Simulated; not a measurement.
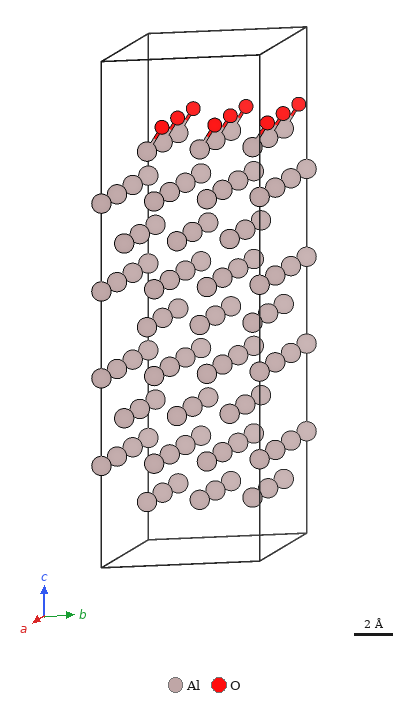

**Figure 1.** The input geometry (ball-and-stick view of the 3 × 3 repeat of the cell, with the vacuum cut short, seen slightly off an axis). An atom can appear more than once, as a periodic image.

**Geometry relaxation, with input and output: Al9O (part 1 of 2)**

System: Al9O (slab, 10 atoms in the cell).
Method: DFT PBE, scalar-relativistic, plane waves, PAW, PAW set soft_1, no spin polarisation.

The structure derives from a Materials Project entry. The input holds or restrains some coordinates. Forces given for the steps count only the free coordinates.

### The input
```yaml
crystal:
  lattice:
    - [2.8535431555, 0.0, 0.0]
    - [-1.4267715777, 2.4712408634, 0.0]
    - [0.0, 0.0, 34.2605579378]
  atoms:
    - { symbol: Al, position: [0.3333333333, 0.6666666667, 0.116752331] }
    - { symbol: Al, position: [0.0, 0.0, 0.1852090283] }
    - { symbol: Al, position: [0.6666666667, 0.3333333333, 0.2536657256] }
    - { symbol: Al, position: [0.0, 0.0, 0.3221224229] }
    - { symbol: Al, position: [0.3333333333, 0.6666666667, 0.3899858424] }
    - { symbol: Al, position: [0.0, 0.0, 0.457816857] }
    - { symbol: Al, position: [0.6666666667, 0.3333333333, 0.5268325032] }
    - { symbol: Al, position: [0.0, 0.0, 0.5950901729] }
    - { symbol: Al, position: [0.3333333333, 0.6666666667, 0.6643370484] }
    - { symbol: O, position: [0.5, 1.0, 0.7035663385] }
basis:
  ecutwfc: 420
kpoints:
  mp_grid: { grid: [9, 9, 1] }
hamiltonian:
  xc: pbe
  pseudopotentials: { kind: paw, paw: { folder: soft_1 } }
scf:
  occupations: { method: gaussian, width: 0.1 }
output:
  forces: true
  eigenvalues: true
relax:
  adjacent_minimum: "off"
  f_tol: 0.025
  max_steps: 16
  constraints: [{ sites: [0, 1, 2, 3, 4, 5, 6, 7, 8] }, { sites: [9], fix: xy }]
efield:
  axis: 3
  dipole_correction: true
  ramp_width: 0.04
```

Run on 1 thread of Intel Xeon (Sapphire Rapids), 16 GiB of memory available, shared host.

Command:
```bash
dft run input.yaml --threads 1 --pin off --max-ram 3072MiB --backend cpu --events-out ev --progress --plain --runs-dir out
```

### What the program printed
```
Engine: dft, x86_64-unknown-linux-gnu
Pseudopotentials: kind: paw
Pseudopotential: Al, paw, valence charge 3, recommended cutoff 420 eV (normal), [file]
Pseudopotential: O, paw, valence charge 6, recommended cutoff 420 eV (normal), [file]
Functional definition: PBE
  parameter kappa = 0.804
  parameter beta = 0.06672455060314922
  exchange = pbe_x(kappa = kappa, mu = beta*pi^2/3)
  correlation = pbe_c(beta = beta)
Crystal: 10 atoms, lattice volume = 241.598 Å³
Basis set: ecut = 420 eV, 4735 PW (Γ), exchange–correlation on 40×40×480 points (8 copies of the dense FFT grid, shifted against one another)
Bands: 27, of which v1, the nominal top of the filled ones, is band 17 counted from 1 (16 counted from 0)
Symmetry: 2 space group operations
Space group: Cm (ITA 8), of the structure as read, at distance tolerance 6.2e-5 Å
k-points: 25 of 81 (time reversal used)
Non-local potential: Al, projectors of the file, l = 0: 2, l = 1: 2, l = 2: 1
Non-local potential: O, projectors of the file, l = 0: 2, l = 1: 2, l = 2: 1
PAW form: soft (Blöchl's): semilocal exchange-correlation on the pseudo side does not see the compensation charge
PAW one-centre angular grid: Al, 110 points (default); XC on 64 Gauss nodes
PAW one-centre angular grid: O, 110 points (default); XC on 64 Gauss nodes
Initial density: superposition of atomic densities (neutral atoms: chi_scale 0, normalization atom)
Initial wavefunctions: pseudopotential atomic-orbital guess
Functional: x = pbe(κ = 0.804, μ = 0.2195149727645171), c = pbe(β = 0.06672455060314922)
SCF iter   1: F=—  HF=-5406.762956 eV  |F-HF|=—  |Δ(HF+E_count)|=         —  Δρ=6.48e-2  dr2=4.69e1  ethr=3.10e-3  p=0.000 e·Å  D=1.63e-7 V/Å  ΔV_dip=-0.00 eV  dr2_dipole=6.08e1  V_vac-E_F(+/−)=7.00/7.00 eV  ⟨swp⟩=9.6  Hψ=4598  notcnv=0  defer=5
efield: sawtooth ramp at fractional position 0.8902 (placed from the atoms, in the widest stretch of the axis that holds none; the zero of the levels goes with the place), width 0.0400; the density the first Hamiltonian is built on has a dipole p = 0.000 e·Å; the dipole correction subtracts the counter field D = 1.63e-7 V/Å, which shifts the + side's vacuum level by -0.00 eV against the − side's; the planar-averaged density in the ramp window peaks in size at 9.5e-7 e/Å³
preconditioner: auto → LDOS  [metal: Δε(μ)=0.047 eV  Ē_g=7.720 eV  σ=0.100 eV  W_gap=0.26  n_scr=20 (ndim 8)  ℏωp=13.3 eV  f_vac=0.296  D(μ)=4.07/eV (n_scr^D=18)  β→1.0]
SCF iter   2: F=—  HF=-5422.937871 eV  |F-HF|=—  |Δ(HF+E_count)|=    1.62e1  Δρ=2.05e-1  dr2=1.22e3  ethr=3.10e-3  p=-0.436 e·Å  D=-3.27e-1 V/Å  ΔV_dip=11.20 eV  dr2_dipole=1.17e3  V_vac-E_F(+/−)=13.08/1.88 eV  ⟨swp⟩=6.0  Hψ=2674  notcnv=0  defer=108  recentre
SCF iter   3: F=—  HF=-5405.229808 eV  |F-HF|=—  |Δ(HF+E_count)|=    1.77e1  Δρ=4.56e-2  dr2=3.40e1  ethr=3.10e-3  p=-0.006 e·Å  D=-4.33e-3 V/Å  ΔV_dip=0.15 eV  dr2_dipole=4.56e1  V_vac-E_F(+/−)=6.59/6.44 eV  ⟨swp⟩=3.6  Hψ=2028  notcnv=0  defer=103
SCF iter   4: F=—  HF=-5403.206440 eV  |F-HF|=—  |Δ(HF+E_count)|=    2.02e0  Δρ=1.88e-2  dr2=1.19e1  ethr=3.10e-3  p=-0.130 e·Å  D=-9.74e-2 V/Å  ΔV_dip=3.34 eV  dr2_dipole=1.29e1  V_vac-E_F(+/−)=7.93/4.59 eV  ⟨swp⟩=2.7  Hψ=1470  notcnv=0  defer=101
SCF iter   5: F=—  HF=-5402.832168 eV  |F-HF|=—  |Δ(HF+E_count)|=   3.74e-1  Δρ=1.01e-2  dr2=4.58e0  ethr=3.10e-3  p=-0.172 e·Å  D=-1.29e-1 V/Å  ΔV_dip=4.41 eV  dr2_dipole=4.36e0  V_vac-E_F(+/−)=8.59/4.18 eV  ⟨swp⟩=1.3  Hψ=889  notcnv=0  defer=101
SCF iter   6: F=—  HF=-5402.701454 eV  |F-HF|=—  |Δ(HF+E_count)|=   1.31e-1  Δρ=6.48e-3  dr2=5.20e-1  ethr=3.10e-3  p=-0.213 e·Å  D=-1.60e-1 V/Å  ΔV_dip=5.47 eV  dr2_dipole=6.03e-1  V_vac-E_F(+/−)=9.53/4.05 eV  ⟨swp⟩=1.5  Hψ=733  notcnv=0  defer=104
SCF iter   7: F=—  HF=-5402.717912 eV  |F-HF|=—  |Δ(HF+E_count)|=   1.65e-2  Δρ=8.81e-3  dr2=2.53e0  ethr=1.57e-3  p=-0.221 e·Å  D=-1.66e-1 V/Å  ΔV_dip=5.67 eV  dr2_dipole=2.52e0  V_vac-E_F(+/−)=9.65/3.98 eV  ⟨swp⟩=1.8  Hψ=826  notcnv=0  defer=105  recentre
SCF iter   8: F=—  HF=-5402.700434 eV  |F-HF|=—  |Δ(HF+E_count)|=   1.75e-2  Δρ=5.41e-3  dr2=5.17e-1  ethr=1.57e-3  p=-0.212 e·Å  D=-1.59e-1 V/Å  ΔV_dip=5.45 eV  dr2_dipole=5.17e-1  V_vac-E_F(+/−)=9.51/4.06 eV  ⟨swp⟩=1.6  Hψ=703  notcnv=0  defer=105
SCF iter   9: F=—  HF=-5402.695526 eV  |F-HF|=—  |Δ(HF+E_count)|=   4.91e-3  Δρ=3.03e-3  dr2=1.69e-1  ethr=1.57e-3  p=-0.211 e·Å  D=-1.58e-1 V/Å  ΔV_dip=5.42 eV  dr2_dipole=1.70e-1  V_vac-E_F(+/−)=9.48/4.06 eV  ⟨swp⟩=1.3  Hψ=916  notcnv=0  defer=104
SCF iter  10: F=—  HF=-5402.692168 eV  |F-HF|=—  |Δ(HF+E_count)|=   3.36e-3  Δρ=1.38e-3  dr2=3.41e-2  ethr=5.12e-4  p=-0.212 e·Å  D=-1.59e-1 V/Å  ΔV_dip=5.45 eV  dr2_dipole=3.26e-2  V_vac-E_F(+/−)=9.52/4.07 eV  ⟨swp⟩=1.5  Hψ=710  notcnv=0  defer=107
SCF iter  11: F=—  HF=-5402.691579 eV  |F-HF|=—  |Δ(HF+E_count)|=   5.88e-4  Δρ=1.70e-4  dr2=6.46e-4  ethr=1.03e-4  p=-0.212 e·Å  D=-1.59e-1 V/Å  ΔV_dip=5.44 eV  dr2_dipole=8.64e-4  V_vac-E_F(+/−)=9.51/4.07 eV  ⟨swp⟩=1.3  Hψ=634  notcnv=0  defer=107
SCF iter  12: F=—  HF=-5402.691636 eV  |F-HF|=—  |Δ(HF+E_count)|=   5.71e-5  Δρ=8.48e-5  dr2=7.23e-5  ethr=1.96e-6  p=-0.211 e·Å  D=-1.58e-1 V/Å  ΔV_dip=5.42 eV  dr2_dipole=1.56e-5  V_vac-E_F(+/−)=9.49/4.07 eV  ⟨swp⟩=2.0  Hψ=899  notcnv=0  defer=107
SCF iter  13: F=—  HF=-5402.691632 eV  |F-HF|=—  |Δ(HF+E_count)|=   3.88e-6  Δρ=4.66e-5  dr2=1.21e-4  ethr=2.19e-7  p=-0.211 e·Å  D=-1.58e-1 V/Å  ΔV_dip=5.42 eV  dr2_dipole=9.91e-5  V_vac-E_F(+/−)=9.49/4.07 eV  ⟨swp⟩=1.8  Hψ=615  notcnv=0  defer=107  recentre
SCF iter  14: F=-5402.691628 eV  HF=-5402.691630 eV  |F-HF|=2.67e-6  |Δ(HF+E_count)|=   2.03e-6  Δρ=1.39e-5  dr2=2.85e-6  ethr=4.73e-8  p=-0.211 e·Å  D=-1.58e-1 V/Å  ΔV_dip=5.42 eV  dr2_dipole=2.46e-7  V_vac-E_F(+/−)=9.49/4.07 eV  ⟨swp⟩=19.0  Hψ=5314  notcnv=0
SCF 1 converged in 14 iterations: F = -5402.691628 eV  dr2 = 2.85e-6
  greatest PAW one-centre occupation: 0.885 electrons in one spin orbital (limit 2), on the O atom at site 9 (counted from 0), in its partial waves of l = 0
relax step   1: F+E_penalty+E_count = -5402.69162769 eV  Δ(F+E_penalty+E_count) = +0.000e0 eV  max|allowed force component| = 1.395e0 eV/Å  Δτ_max = 0.0000 Å  (14 SCF iters, dr2 threshold 1.56e-5 eV, accepted)
Initial density: handed on by an earlier stage of this run
Initial wavefunctions: those handed on with the density
SCF iter   1: F=—  HF=-5402.722548 eV  |F-HF|=—  |Δ(HF+E_count)|=         —  Δρ=6.93e-3  dr2=1.11e0  ethr=3.10e-3  p=-0.211 e·Å  D=-1.58e-1 V/Å  ΔV_dip=5.42 eV  dr2_dipole=1.13e0  V_vac-E_F(+/−)=9.46/4.04 eV  ⟨swp⟩=1.1  Hψ=1079  notcnv=0  defer=7
efield: sawtooth ramp at fractional position 0.8902 (handed on by an earlier solve), width 0.0400; the density the first Hamiltonian is built on has a dipole p = -0.211 e·Å; the dipole correction subtracts the counter field D = -1.58e-1 V/Å, which shifts the + side's vacuum level by +5.42 eV against the − side's; the planar-averaged density in the ramp window peaks in size at 2.2e-6 e/Å³
preconditioner: auto → LDOS  [metal: Δε(μ)=0.023 eV  Ē_g=6.866 eV  σ=0.100 eV  W_gap=0.13  n_scr=20 (ndim 8)  ℏωp=13.3 eV  f_vac=0.306  D(μ)=6.34/eV (n_scr^D=22)  β→1.0]
SCF iter   2: F=—  HF=-5402.712153 eV  |F-HF|=—  |Δ(HF+E_count)|=   1.04e-2  Δρ=1.10e-3  dr2=3.17e-3  ethr=3.10e-3  p=-0.211 e·Å  D=-1.58e-1 V/Å  ΔV_dip=5.42 eV  dr2_dipole=1.02e-3  V_vac-E_F(+/−)=9.48/4.07 eV  ⟨swp⟩=1.2  Hψ=884  notcnv=0  defer=22
SCF iter   3: F=—  HF=-5402.713842 eV  |F-HF|=—  |Δ(HF+E_count)|=   1.69e-3  Δρ=6.43e-4  dr2=4.13e-3  ethr=9.60e-6  p=-0.209 e·Å  D=-1.56e-1 V/Å  ΔV_dip=5.36 eV  dr2_dipole=3.67e-3  V_vac-E_F(+/−)=9.42/4.06 eV  ⟨swp⟩=3.2  Hψ=1226  notcnv=0  defer=70
SCF iter   4: F=—  HF=-5402.713680 eV  |F-HF|=—  |Δ(HF+E_count)|=   1.62e-4  Δρ=1.87e-4  dr2=4.23e-4  ethr=9.60e-6  p=-0.210 e·Å  D=-1.57e-1 V/Å  ΔV_dip=5.39 eV  dr2_dipole=4.04e-4  V_vac-E_F(+/−)=9.45/4.07 eV  ⟨swp⟩=1.0  Hψ=596  notcnv=0  defer=60
SCF iter   5: F=-5402.713655 eV  HF=-5402.713691 eV  |F-HF|=3.57e-5  |Δ(HF+E_count)|=   1.10e-5  Δρ=4.92e-5  dr2=1.80e-5  ethr=3.03e-7  p=-0.211 e·Å  D=-1.58e-1 V/Å  ΔV_dip=5.40 eV  dr2_dipole=2.06e-5  V_vac-E_F(+/−)=9.47/4.07 eV  ⟨swp⟩=12.8  Hψ=4515  notcnv=0
SCF 2 converged in 5 iterations: F = -5402.713655 eV  dr2 = 1.80e-5
relax step   2: F+E_penalty+E_count = -5402.71365503 eV  Δ(F+E_penalty+E_count) = -2.203e-2 eV  max|allowed force component| = 7.981e-1 eV/Å  Δτ_max = 0.0202 Å  (5 SCF iters, dr2 threshold 1.00e-4 eV, accepted)
SCF iter   1: F=—  HF=-5402.742724 eV  |F-HF|=—  |Δ(HF+E_count)|=         —  Δρ=9.78e-3  dr2=2.27e0  ethr=3.10e-3  p=-0.211 e·Å  D=-1.58e-1 V/Å  ΔV_dip=5.40 eV  dr2_dipole=2.33e0  V_vac-E_F(+/−)=9.43/4.02 eV  ⟨swp⟩=1.4  Hψ=1104  notcnv=0  defer=26
efield: sawtooth ramp at fractional position 0.8902 (handed on by an earlier solve), width 0.0400; the density the first Hamiltonian is built on has a dipole p = -0.211 e·Å; the dipole correction subtracts the counter field D = -1.58e-1 V/Å, which shifts the + side's vacuum level by +5.40 eV against the − side's; the planar-averaged density in the ramp window peaks in size at 2.1e-6 e/Å³
preconditioner: auto → LDOS  [metal: Δε(μ)=0.014 eV  Ē_g=6.854 eV  σ=0.100 eV  W_gap=0.08  n_scr=20 (ndim 8)  ℏωp=13.3 eV  f_vac=0.305  D(μ)=6.05/eV (n_scr^D=22)  β→1.0]
SCF iter   2: F=—  HF=-5402.722711 eV  |F-HF|=—  |Δ(HF+E_count)|=   2.00e-2  Δρ=1.86e-3  dr2=1.57e-2  ethr=3.10e-3  p=-0.210 e·Å  D=-1.57e-1 V/Å  ΔV_dip=5.39 eV  dr2_dipole=7.73e-3  V_vac-E_F(+/−)=9.46/4.07 eV  ⟨swp⟩=1.2  Hψ=885  notcnv=0  defer=39
SCF iter   3: F=—  HF=-5402.725530 eV  |F-HF|=—  |Δ(HF+E_count)|=   2.82e-3  Δρ=4.41e-4  dr2=1.39e-3  ethr=4.75e-5  p=-0.208 e·Å  D=-1.56e-1 V/Å  ΔV_dip=5.33 eV  dr2_dipole=9.05e-4  V_vac-E_F(+/−)=9.39/4.06 eV  ⟨swp⟩=2.0  Hψ=936  notcnv=0  defer=85
SCF iter   4: F=—  HF=-5402.725445 eV  |F-HF|=—  |Δ(HF+E_count)|=   8.42e-5  Δρ=1.77e-4  dr2=3.13e-4  ethr=4.20e-6  p=-0.209 e·Å  D=-1.57e-1 V/Å  ΔV_dip=5.37 eV  dr2_dipole=2.84e-4  V_vac-E_F(+/−)=9.43/4.06 eV  ⟨swp⟩=2.1  Hψ=824  notcnv=0  defer=80
SCF iter   5: F=-5402.725440 eV  HF=-5402.725462 eV  |F-HF|=2.19e-5  |Δ(HF+E_count)|=   1.65e-5  Δρ=3.25e-5  dr2=1.16e-5  ethr=1.21e-7  p=-0.210 e·Å  D=-1.57e-1 V/Å  ΔV_dip=5.38 eV  dr2_dipole=1.32e-5  V_vac-E_F(+/−)=9.45/4.06 eV  ⟨swp⟩=14.0  Hψ=4739  notcnv=0
SCF 3 converged in 5 iterations: F = -5402.725440 eV  dr2 = 1.16e-5
  greatest PAW one-centre occupation: 0.884 electrons in one spin orbital (limit 2), on the O atom at site 9 (counted from 0), in its partial waves of l = 0
relax step   3: F+E_penalty+E_count = -5402.72544004 eV  Δ(F+E_penalty+E_count) = -1.179e-2 eV  max|allowed force component| = 6.638e-2 eV/Å  Δτ_max = 0.0277 Å  (5 SCF iters, dr2 threshold 3.98e-5 eV, accepted)
```
